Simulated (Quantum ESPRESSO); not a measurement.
# XANES of ZrB at the B K edge

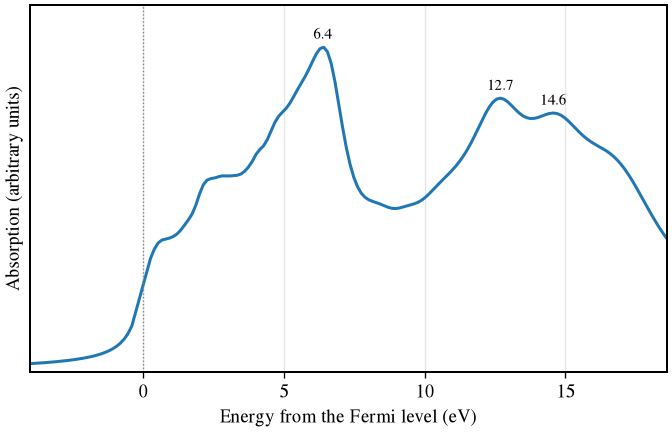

ZrB (space group Fm3̄m, No. 225), with a = 4.650 Å. Nearest to the absorbing atom are six Zr at 2.32 Å. Quantum ESPRESSO's XSpectra gave the spectrum, with PBE and dipole transitions into the empty bands. One of the 12 atoms of the repeated cell carries a core hole, and the excited electron sits in the lowest empty state. The lines are broadened by a Lorentzian of 0.4 eV half width that widens to 1.75 eV at 25 eV.

The curve peaks 6.4 eV above the Fermi level, with others at 12.7 eV and 14.6 eV (84 % and 80 % of its height). It climbs through half its greatest height at 1.8 eV. Only 5.7 Å part a hole from its images, so a larger cell could change the shape somewhat.

Values given without a source come from calculations.

Run times and hardware (PBE, ZrB, cutoff 56 Ry), all on 4 MPI ranks of Arm Neoverse V1, shared host:

| program | run | atoms | k-mesh | core hole | wall time |
| --- | --- | --- | --- | --- | --- |
| Quantum ESPRESSO's pw.x | SCF | 2 | 10×10×10 | – | 4.7 s |
| Quantum ESPRESSO's pw.x | SCF | 12 | 5×6×6 | XCH | 3.6 min |
| Quantum ESPRESSO's xspectra.x | absorption spectrum | 12 | 6×6×6 | XCH | 8.7 min |

Each time is that of one step. Some steps read the files of earlier runs, which need not all be listed here.

[This study's Quantum ESPRESSO runs used version 7.5.]
